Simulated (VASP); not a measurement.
Cu: geometry relaxation (part 1 of 2)

Cu (Fm-3m, 1 atom in the cell), computed with Kohn-Sham DFT of a periodic cell, PBE, VASP PAW PBE potentials, recommended, no spin polarisation (VASP 6.6.1).

The structure derives from an entry of the Crystallography Open Database.

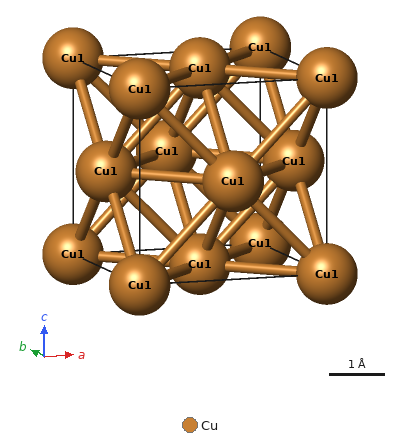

Figure 1. The structure as given in the input (ball-and-stick view of the cell 4 times as large as that of the calculation, set on its symmetry axes, seen slightly off an axis; atoms are numbered from 1 in the order of the input). Near neighbours in the crystal (not all of them lie inside the picture): Cu has 12 Cu at 2.57 Å.

### INCAR
```
ALGO = Fast ; EDIFF = 1E-7
EDIFFG = -0.002 ; ENCUT = 350
GGA = PE ; IBRION = 2
ISIF = 3 ; ISMEAR = 0
LASPH = True ; LCHARG = False
LREAL = False ; LWAVE = False
NELM = 60 ; NSW = 80
PREC = Accurate ; SIGMA = 0.1
```

### KPOINTS
```
k-points
0
Gamma
  20 20 20
```

### POSCAR
```
Cu                                      
1.0
    0.0000000000      1.8174419947      1.8174419947
    1.8174419947     -0.0000000000      1.8174419947
    1.8174419947      1.8174419947     -0.0000000000
  Cu            
     1
Direct
     1.0000000000000000    0.0000000000000000    0.0000000000000000
```

Run on 1 thread of Intel Xeon (Emerald Rapids), 360 GiB of memory available, shared host.

Command:
```bash
cat potpaw_PBE.64/Cu/POTCAR > POTCAR
mpirun -np 1 vasp_std > vasp.out
```

### OSZICAR
```
N       E                     dE             d eps       ncg     rms          rms(c)
DAV:   1     0.289541793574E+02    0.28954E+02   -0.45276E+03  4760   0.152E+03
DAV:   2    -0.433599143146E+01   -0.33290E+02   -0.31477E+02  4610   0.174E+02
DAV:   3    -0.462555555664E+01   -0.28956E+00   -0.28887E+00  5487   0.233E+01
DAV:   4    -0.462737812611E+01   -0.18226E-02   -0.18225E-02  5633   0.167E+00
DAV:   5    -0.462739811353E+01   -0.19987E-04   -0.19987E-04  5341   0.138E-01    0.762E+00
RMM:   6    -0.408424711220E+01    0.54315E+00   -0.54945E+00  4627   0.573E+01    0.445E+00
RMM:   7    -0.374548949625E+01    0.33876E+00   -0.10199E+00  4622   0.258E+01    0.102E+00
RMM:   8    -0.373718292194E+01    0.83066E-02   -0.28241E-02  4614   0.209E+00    0.301E-01
RMM:   9    -0.373567013644E+01    0.15128E-02   -0.76962E-03  4681   0.226E+00    0.281E-02
RMM:  10    -0.373581058726E+01   -0.14045E-03   -0.11955E-03  4971   0.436E-01    0.185E-02
RMM:  11    -0.373584068289E+01   -0.30096E-04   -0.21721E-04  4655   0.354E-01    0.474E-02
RMM:  12    -0.373581329693E+01    0.27386E-04   -0.73226E-05  4650   0.184E-01    0.620E-04
RMM:  13    -0.373581617749E+01   -0.28806E-05   -0.22994E-05  4993   0.546E-02    0.206E-03
RMM:  14    -0.373581649201E+01   -0.31452E-06   -0.23503E-06  4635   0.199E-02    0.209E-03
RMM:  15    -0.373581650966E+01   -0.17655E-07   -0.28336E-07  3340   0.542E-03
   1 F= -.37358165E+01 E0= -.37351450E+01  d E =-.373582E+01
       N       E                     dE             d eps       ncg     rms          rms(c)
DAV:   1    -0.373638501423E+01   -0.56852E-03   -0.10820E-02  4946   0.262E+00    0.200E-01
RMM:   2    -0.373598664713E+01    0.39837E-03   -0.27924E-03  4644   0.124E+00    0.946E-02
RMM:   3    -0.373581368715E+01    0.17296E-03   -0.43676E-04  4636   0.544E-01    0.366E-02
RMM:   4    -0.373580213329E+01    0.11554E-04   -0.23409E-05  4645   0.672E-02    0.138E-02
RMM:   5    -0.373579949640E+01    0.26369E-05   -0.95445E-06  4640   0.813E-02    0.216E-03
RMM:   6    -0.373579989021E+01   -0.39380E-06   -0.15968E-06  4502   0.146E-02    0.299E-03
RMM:   7    -0.373579981253E+01    0.77681E-07   -0.43665E-07  3941   0.160E-02
   2 F= -.37357998E+01 E0= -.37351271E+01  d E =0.166971E-04
       N       E                     dE             d eps       ncg     rms          rms(c)
DAV:   1    -0.373603145734E+01   -0.23157E-03   -0.41301E-03  5218   0.161E+00    0.123E-01
RMM:   2    -0.373588428622E+01    0.14717E-03   -0.10491E-03  4644   0.762E-01    0.582E-02
RMM:   3    -0.373581946827E+01    0.64818E-04   -0.16623E-04  4635   0.336E-01    0.225E-02
RMM:   4    -0.373581414347E+01    0.53248E-05   -0.86359E-06  4631   0.403E-02    0.860E-03
RMM:   5    -0.373581301757E+01    0.11259E-05   -0.36070E-06  4613   0.501E-02    0.133E-03
RMM:   6    -0.373581293901E+01    0.78552E-07   -0.56734E-07  4102   0.890E-03
   3 F= -.37358129E+01 E0= -.37351410E+01  d E =0.357065E-05
       N       E                     dE             d eps       ncg     rms          rms(c)
DAV:   1    -0.373584061242E+01   -0.27595E-04   -0.56246E-04  5053   0.597E-01    0.464E-02
RMM:   2    -0.373581890091E+01    0.21712E-04   -0.14905E-04  4643   0.287E-01    0.219E-02
RMM:   3    -0.373580945728E+01    0.94436E-05   -0.23482E-05  4633   0.126E-01    0.850E-03
RMM:   4    -0.373580906347E+01    0.39381E-06   -0.12334E-06  4577   0.153E-02    0.325E-03
RMM:   5    -0.373580893740E+01    0.12606E-06   -0.51540E-07  4378   0.190E-02    0.499E-04
RMM:   6    -0.373580899631E+01   -0.58905E-07   -0.81639E-08  2796   0.333E-03
   4 F= -.37358090E+01 E0= -.37351367E+01  d E =0.751335E-05
       N       E                     dE             d eps       ncg     rms          rms(c)
DAV:   1    -0.373582455819E+01   -0.15621E-04   -0.24020E-04  4901   0.390E-01    0.301E-02
RMM:   2    -0.373581598724E+01    0.85709E-05   -0.62616E-05  4643   0.186E-01    0.142E-02
RMM:   3    -0.373581222156E+01    0.37657E-05   -0.98892E-06  4625   0.819E-02    0.551E-03
RMM:   4    -0.373581177032E+01    0.45124E-06   -0.51849E-07  4283   0.995E-03    0.213E-03
RMM:   5    -0.373581169013E+01    0.80184E-07   -0.22859E-07  3239   0.127E-02
   5 F= -.37358117E+01 E0= -.37351396E+01  d E =0.481953E-05
       N       E                     dE             d eps       ncg     rms          rms(c)
DAV:   1    -0.373581299003E+01   -0.12197E-05   -0.16120E-05  4919   0.102E-01    0.738E-03
RMM:   2    -0.373581253388E+01    0.45615E-06   -0.36869E-06  4606   0.451E-02    0.343E-03
RMM:   3    -0.373581233242E+01    0.20146E-06   -0.58616E-07  3992   0.199E-02    0.139E-03
RMM:   4    -0.373581227050E+01    0.61919E-07   -0.34332E-08  2711   0.259E-03
   6 F= -.37358123E+01 E0= -.37351402E+01  d E =0.423916E-05
```

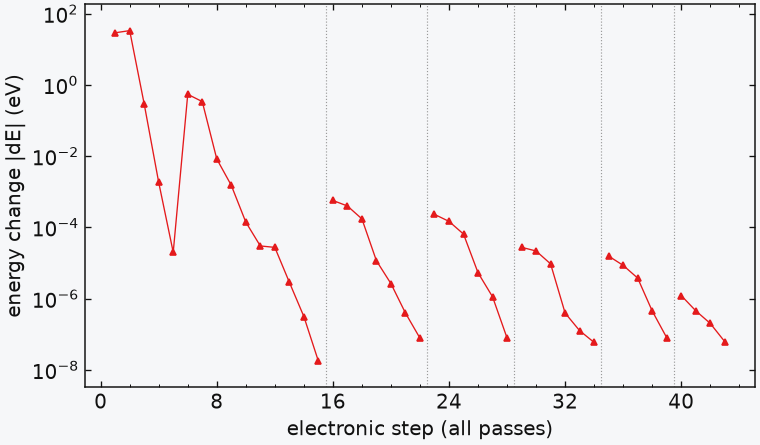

Figure 2. Convergence of the self-consistent field: energy change |dE| against the electronic step. Each stretch between dotted lines is the SCF of one geometry step of a relaxation. The 6 ionic steps take 4 to 15 electronic steps each. The density is held fixed in the first few steps, and dE rises again when its update begins.

### Parts of OUTCAR
```
EDIFF = 1E-7
   EDIFFG = -0.002
   ENCUT = 350
   GGA = PE
   IBRION = 2
   ISIF = 3
   ISMEAR = 0
   LASPH = True
   LREAL = False
   NELM = 60
   NSW = 80
   PREC = Accurate

 ion  position               nearest neighbor table
   1  0.000  0.000  0.000-

  LATTYP: Found a face centered cubic cell.
 ALAT       =     3.6348839894

  Lattice vectors:

 A1 = (   0.0000000000,   1.8174419947,   1.8174419947)
 A2 = (   1.8174419947,   0.0000000000,   1.8174419947)
 A3 = (   1.8174419947,   1.8174419947,   0.0000000000)

Analysis of symmetry for initial positions (statically):
=====================================================================
 Subroutine PRICEL returns:
 Original cell was already a primitive cell.

 Routine SETGRP: Setting up the symmetry group for a
 face centered cubic supercell.

 Subroutine GETGRP returns: Found 48 space group operations
 (whereof 48 operations were pure point group operations)
 out of a pool of 48 trial point group operations.

The static configuration has the point symmetry O_h .

Analysis of symmetry for dynamics (positions and initial velocities):
=====================================================================
 Subroutine PRICEL returns:
 Original cell was already a primitive cell.

 Routine SETGRP: Setting up the symmetry group for a
 face centered cubic supercell.

 Subroutine GETGRP returns: Found 48 space group operations
 (whereof 48 operations were pure point group operations)
 out of a pool of 48 trial point group operations.

The dynamic configuration has the point symmetry O_h .

 Subroutine INISYM returns: Found 48 space group operations
 (whereof 48 operations are pure point group operations),
 and found     1 'primitive' translations

----------------------------------------------------------------------------------------

                                     Primitive cell

  volume of cell :      12.0064

  direct lattice vectors                    reciprocal lattice vectors
     0.000000000  1.817441995  1.817441995    -0.275111944  0.275111944  0.275111944
     1.817441995  0.000000000  1.817441995     0.275111944 -0.275111944  0.275111944
     1.817441995  1.817441995  0.000000000     0.275111944  0.275111944 -0.275111944

  length of vectors
     2.570251118  2.570251118  2.570251118     0.476507865  0.476507865  0.476507865

  position of ions in fractional coordinates (direct lattice)
     0.000000000  0.000000000  0.000000000

  ion indices of the primitive-cell ions
   primitive index   ion index
                 1           1

----------------------------------------------------------------------------------------

 KPOINTS: k-points

Automatic generation of k-mesh.
 Grid dimensions read from file:
 generate k-points for:   20   20   20

 Generating k-lattice:

  Cartesian coordinates                     Fractional coordinates (reciprocal lattice)
    -0.013755597  0.013755597  0.013755597     0.050000000  0.000000000  0.000000000
     0.013755597 -0.013755597  0.013755597     0.000000000  0.050000000  0.000000000
     0.013755597  0.013755597 -0.013755597     0.000000000  0.000000000  0.050000000

  Length of vectors
     0.023825393  0.023825393  0.023825393

  Shift w.r.t. Gamma in fractional coordinates (k-lattice)
     0.000000000  0.000000000  0.000000000

 Subroutine IBZKPT returns following result:
 ===========================================

 Found    256 irreducible k-points:

 Following reciprocal coordinates:
            Coordinates               Weight
  0.000000  0.000000  0.000000      1.000000
  0.050000  0.000000  0.000000      8.000000
  0.100000  0.000000  0.000000      8.000000
  0.150000  0.000000  0.000000      8.000000
  0.200000  0.000000  0.000000      8.000000
  0.250000  0.000000  0.000000      8.000000
  0.300000  0.000000  0.000000      8.000000
  0.350000  0.000000  0.000000      8.000000
  0.400000  0.000000  0.000000      8.000000
  0.450000  0.000000  0.000000      8.000000
  0.500000  0.000000  0.000000      4.000000
  0.050000  0.050000  0.000000      6.000000
  0.100000  0.050000  0.000000     24.000000
  0.150000  0.050000  0.000000     24.000000
  0.200000  0.050000  0.000000     24.000000
  0.250000  0.050000  0.000000     24.000000
  0.300000  0.050000  0.000000     24.000000
  0.350000  0.050000  0.000000     24.000000
  0.400000  0.050000  0.000000     24.000000
  0.450000  0.050000  0.000000     24.000000
  0.500000  0.050000  0.000000     24.000000
 -0.450000  0.050000  0.000000     24.000000
 -0.400000  0.050000  0.000000     24.000000
 -0.350000  0.050000  0.000000     24.000000
 [... further k-points ...]
   k-points           NKPTS =    256   k-points in BZ     NKDIM =    256   number of bands    NBANDS=      9
   number of dos      NEDOS =    301   number of ions     NIONS =      1
   total plane-waves  NPLWV =   4096
   dimension x,y,z NGX =    16 NGY =   16 NGZ =   16
   dimension x,y,z NGXF=    32 NGYF=   32 NGZF=   32
   ions per type =               1
   NGX,Y,Z   is equivalent  to a cutoff of  10.35, 10.35, 10.35 a.u.
   NGXF,Y,Z  is equivalent  to a cutoff of  20.70, 20.70, 20.70 a.u.
 SYSTEM =  unknown system
   PREC   = accura    normal or accurate (medium, high low for compatibility)
   ISTART =      0    job   : 0-new  1-cont  2-samecut
   ICHARG =      2    charge: 1-file 2-atom 10-const
   ISPIN  =      1    spin polarized calculation?
   LNONCOLLINEAR =      F non collinear calculations
   LSORBIT =      F    spin-orbit coupling
   LASPH  =      T    aspherical Exc in radial PAW
   ENCUT  =  350.0 eV  25.72 Ry    5.07 a.u.   3.92  3.92  3.92*2*pi/ulx,y,z
   NELM   =     60;   NELMIN=  2; NELMDL= -5     # of ELM steps
   EDIFF  = 0.1E-06   stopping-criterion for ELM
   LREAL  =      F    real-space projection
   EDIFFG = -.2E-02   stopping-criterion for IOM
   NSW    =     80    number of steps for IOM
   IBRION =      2    ionic relax: 0-MD 1-quasi-New 2-CG
   NFREE  =      1    steps in history (QN), initial steepest desc. (CG)
   ISIF   =      3    stress and relaxation
   ISYM   =      2    0-nonsym 1-usesym 2-fastsym
   POTIM  = 0.5000    time-step for ionic-motion
   TEBEG  =    0.0;   TEEND  =   0.0 temperature during run
   PSTRESS=    0.0 pullay stress
   NELECT =      11.0000    total number of electrons
   NUPDOWN=      -1.0000    fix difference up-down
   EMIN   =  10.00;   EMAX   =-10.00  energy-range for DOS
   EFERMI =   0.00;   METHOD = LEGACY
   ISMEAR =     0;   SIGMA  =   0.10  broadening in eV -4-tet -1-fermi 0-gaus
   EFERMI_NEDOS =   21; number of points for ismear=-14 and -15
   IALGO  =     68    algorithm
   IMIX   =      4    mixing-type and parameters
     AMIX     =   0.40;   BMIX     =  1.00
     AMIX_MAG =   1.60;   BMIX_MAG =  1.00
  volume/ion in A,a.u.               =      12.01        81.02
  Fermi-wavevector in a.u.,A,eV,Ry     =   1.590017  3.004697 34.397635  2.528155
  Thomas-Fermi vector in A             =   2.688777
   LORBIT       =      0    0 simple, 1 ext, 2 COOP (PROOUT), +10 PAW based schemes
   GGA     = PE    functional components
   LHFCALC =     F    Hartree Fock is set to
   AEXX    =    0.0000 exact exchange contribution
   IVDW    =     0    specifies the selected vdW correction
   LEPSILON=     F    determine dielectric tensor
   LRPA    =     F    only Hartree local field effects (RPA)
 conjugate gradient relaxation of ions
 non-spin polarized calculation
 RMM-DIIS sequential band-by-band and
 Gauss-broadening in eV      SIGMA  =   0.10
  energy-cutoff  :      350.00
  volume of cell :       12.01
 maximum number of plane-waves:       190
   NGX =  7   NGY =  7   NGZ =  7

--------------------------------------- Ionic step        1  -------------------------------------------

 number of electron      11.0000018 magnetization

 Free energy of the ion-electron system (eV)
  ---------------------------------------------------
  ext. energy  EPLUGINS =         0.00000000
  ---------------------------------------------------
  free energy    TOTEN  =        -3.73581651 eV

  energy without entropy =       -3.73447349  energy(sigma->0) =       -3.73514500

------------------------ aborting loop because EDIFF is reached ----------------------------------------

  FORCE on cell =-STRESS in cart. coord.  units (eV):
  Direction    XX          YY          ZZ          XY          YZ          ZX
  --------------------------------------------------------------------------------------
  -------------------------------------------------------------------------------------
  Total        0.0105573      0.0105573      0.0105573     -0.0000000      0.0000000     -0.0000000
  in kB        1.4088109      1.4088109      1.4088109     -0.0000000      0.0000000     -0.0000000
  external PRESSURE =       1.4088109 kB  Pullay stress =       0.0000000 kB

 VOLUME and BASIS-vectors are now :
 -----------------------------------------------------------------------------
  energy-cutoff  :      350.00
  volume of cell :       12.01
      direct lattice vectors                 reciprocal lattice vectors
     0.000000000  1.817441995  1.817441995    -0.275111944  0.275111944  0.275111944
     1.817441995  0.000000000  1.817441995     0.275111944 -0.275111944  0.275111944
     1.817441995  1.817441995  0.000000000     0.275111944  0.275111944 -0.275111944

 POSITION                                       TOTAL-FORCE (eV/Angst)
```

Timing: the PBE cell relaxation behind this took 22 s of wall time on one MPI rank of Intel Xeon Platinum 8559C (Emerald Rapids). The machine was shared with other jobs.
